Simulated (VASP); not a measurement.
# Density of states of ZrC

ZrC (space group Fm3̄m, No. 225), with a = 4.706 Å. An r²SCAN+rVV10 calculation by VASP (14 × 14 × 14 k-points). The cell was relaxed with r²SCAN+rVV10. Zero is the Fermi level.

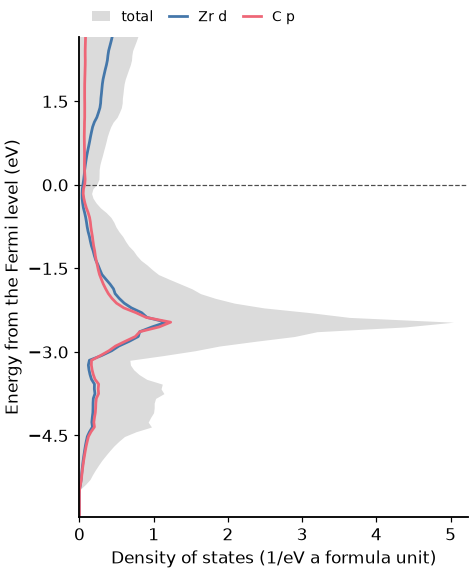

The density of states at the Fermi level is 0.23 per eV and formula unit. That is little: over the 2 eV below, the mean is 0.70, so the Fermi level sits in a dip. Free of electron–phonon enhancement, the electronic heat capacity that goes with it has γ = 0.54 mJ/(mol K²). The filled states reach without a break from zero down to about −5.5 eV and hold 6 electrons a formula unit. The run's other 10 electrons a formula unit lie deeper. What lies between the atoms' spheres is in the total alone.

Cost of the run (VASP, SCF and DOS, r2SCAN+rVV10, ZrC, 2 atoms, k-mesh 14×14×14, cutoff 520 eV): 2.8 min of wall time on 2 MPI ranks of AMD EPYC 7R43 (Zen 3), shared host.
